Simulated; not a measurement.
# MnO: crystal structure

Manganosite (MnO) in the cubic space group Fm3̄m; a = 4.334 Å. Cell and atoms were relaxed with PBEsol.

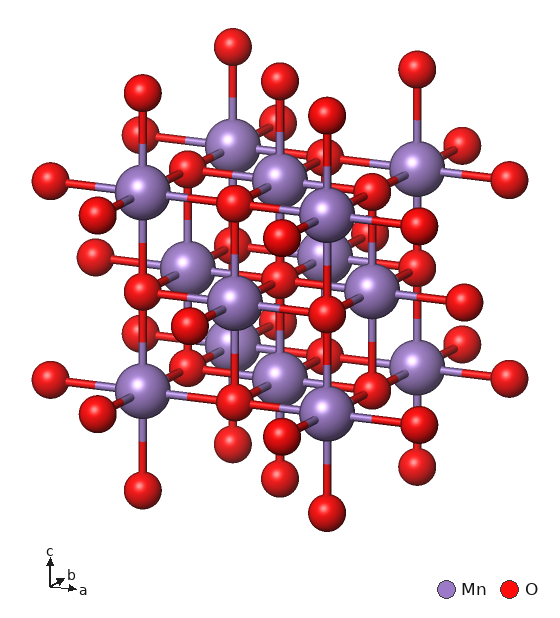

Atoms beyond the cell are drawn where they complete the neighbours of those inside.

**How many O atoms surround each Mn, and how are they arranged?** Six O, at the corners of a regular octahedron, 2.17 Å away.

**And seen from O: to which atoms is it bound?** To six Mn.

**Which formula do these two numbers give?** Each Mn has 6 bonds to O and each O has 6 to Mn, so there is 6/6 = 1 O for each Mn: MnO.

Measured cost: 4.4 s on 4 threads of AMD EPYC 9R45 (Zen 5), shared host (cell relaxation, PBEsol, spin-polarised, MnO, 2 atoms, k-mesh 14×14×14, cutoff 420 eV).
